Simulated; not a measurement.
# Structure of V₄GaS₈

V₄GaS₈ (space group F4̄3m, No. 216); a = 9.574 Å. Cell and atoms were relaxed with PBE with D3(BJ) dispersion.

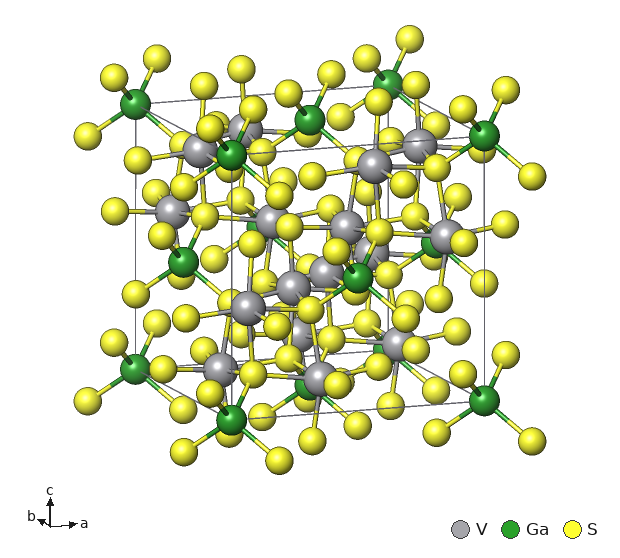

Thin lines mark the conventional cell. Atoms beyond the cell are drawn where they complete the neighbours of those inside.

## Exercises

1. How many S atoms surround each V, and how far away?
2. By how many S atoms is Ga surrounded, and in which shape?

## Answers

1. Six S, three at 2.29 Å and three at 2.50 Å.
2. Four S, at the corners of a regular tetrahedron, 2.27 Å away.

Measured cost: 2.1 min on 4 threads of Arm Neoverse V1, shared host (cell relaxation, PBE+D3(BJ), spin-polarised, V4GaS8, 13 atoms, k-mesh 6×6×6, cutoff 420 eV).
